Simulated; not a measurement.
# Relaxation around a K interstitial in KCl

A K interstitial in KCl, a crystal with space group Fm3̄m: charge state −1, in a supercell of 55 atoms. The atoms were relaxed with PBEsol.

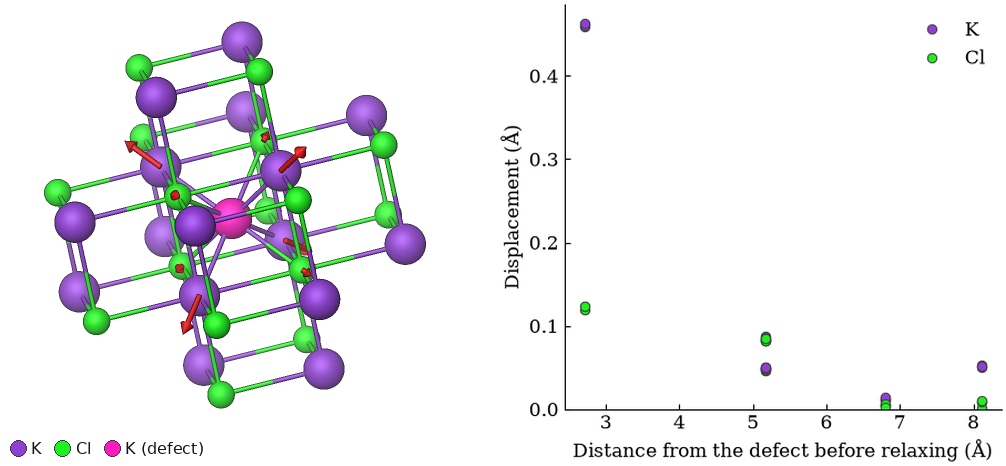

Left: the surroundings of the defect before relaxing, with arrows 3 times as long as the displacements. Right: how far each other atom moves.

The nearest neighbours of the K atom are four Cl and four K. Their distance from it grows from 2.70 to 2.99 Å on average. They don't all do so alike: afterwards they lie between 2.82 and 3.17 Å away. The largest displacement of another atom is 0.46 Å; beyond 6.6 Å, half the shortest distance between a defect and its periodic image, no atom moves by more than 0.06 Å.

The run (relaxation of atoms, PBEsol, K28Cl27, 55 atoms, charge -1, k-mesh 1×1×1, cutoff 420 eV) took 71 s on 4 threads of Arm Neoverse V2, shared host.
